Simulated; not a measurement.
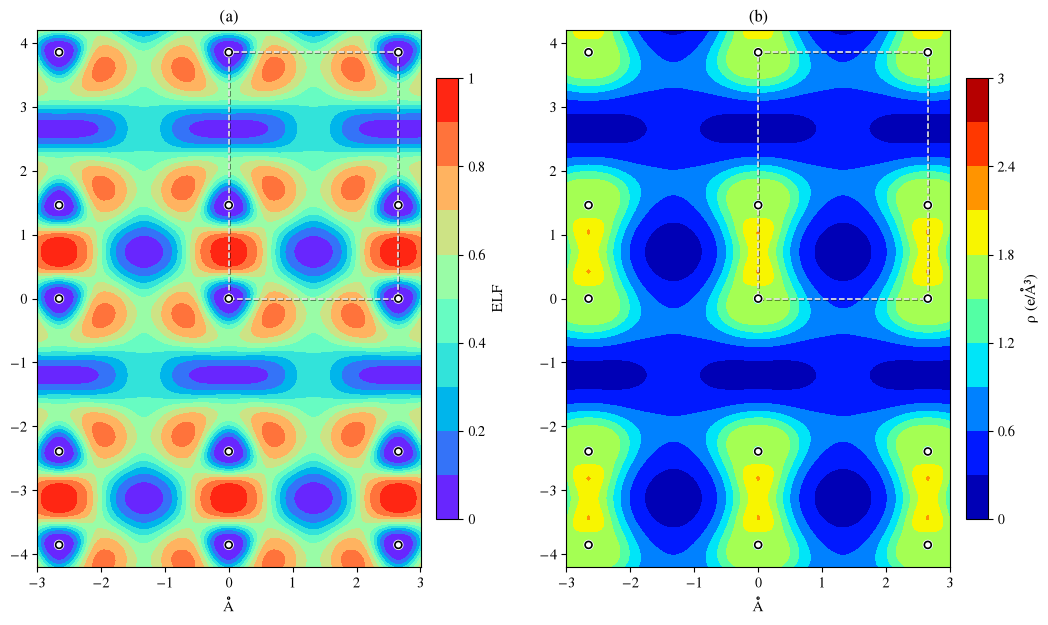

Figure. C. (a) ELF; (b) valence electron density on the (100) plane of the conventional cell. Circles mark the nuclei in the plane (C).

Space group P6₃/mmc; PAW files of the earlier set (soft_1).

All numbers below come from an electronic-structure code, DFT PBE, scalar-relativistic, plane waves, PAW.

In a PAW calculation such maps are meaningful between the atoms, not at the nuclei.

Input file:

```
crystal:
  lattice:
    - [2.6546339294, 0.0, 0.0]
    - [-1.3273169647, 2.2989804206, 0.0]
    - [0.0, 0.0, 3.8545284654]
  atoms:
    - { symbol: C, position: [0.3333333333, 0.6666666667, 0.0627314063] }
    - { symbol: C, position: [0.6666666667, 0.3333333333, 0.5627314063] }
    - { symbol: C, position: [0.3333333333, 0.6666666667, 0.4372685937] }
    - { symbol: C, position: [0.6666666667, 0.3333333333, 0.9372685937] }
basis:
  ecutwfc: 520.0
kpoints:
  mp_grid: { grid: [12, 12, 6] }
hamiltonian:
  xc: pbe
  pseudopotentials: { kind: paw, paw: { folder: soft_1 } }
scf:
  occupations: { method: gaussian, width: 0.05 }
output:
  forces: true
  stress: true
  eigenvalues: true
  write_density: true
  write_potential: true
  elf: true
  volumetric_format: npy
relax:
  adjacent_minimum: "off"
  f_tol: 0.01
  max_steps: 30
```

Run with:

```sh
dft run input.yaml --threads 1 --pin off --max-ram 2048MiB --backend cpu --events-out ev --progress --plain --runs-dir out
```

Below, planes, directions and counts refer to the conventional cell (a = 2.65 Å, b = 2.65 Å, c = 3.85 Å, α = 90.00°, β = 90.00°, γ = 120.00°).

The fields are those of the relaxed geometry.

**Interpret the plot.**

Atoms in the plane: C. Atoms just off the plane (C, 0.8 Å away) can leave unmarked features too. C–C (1.46 Å): ρ is about 1.9 e/Å³ halfway; the ELF peaks at about 0.95 between the atoms (localised, covalent bonding). Between the atoms the lowest density in this plane is 0.14 e/Å³.

Run time: the PBE relaxation behind this (4 atoms in its input) took 3.3 s of wall time on one thread of Intel Xeon 6975P-C (Granite Rapids), with a peak memory of 0.34 GiB. The host was shared, and the program was a development build.
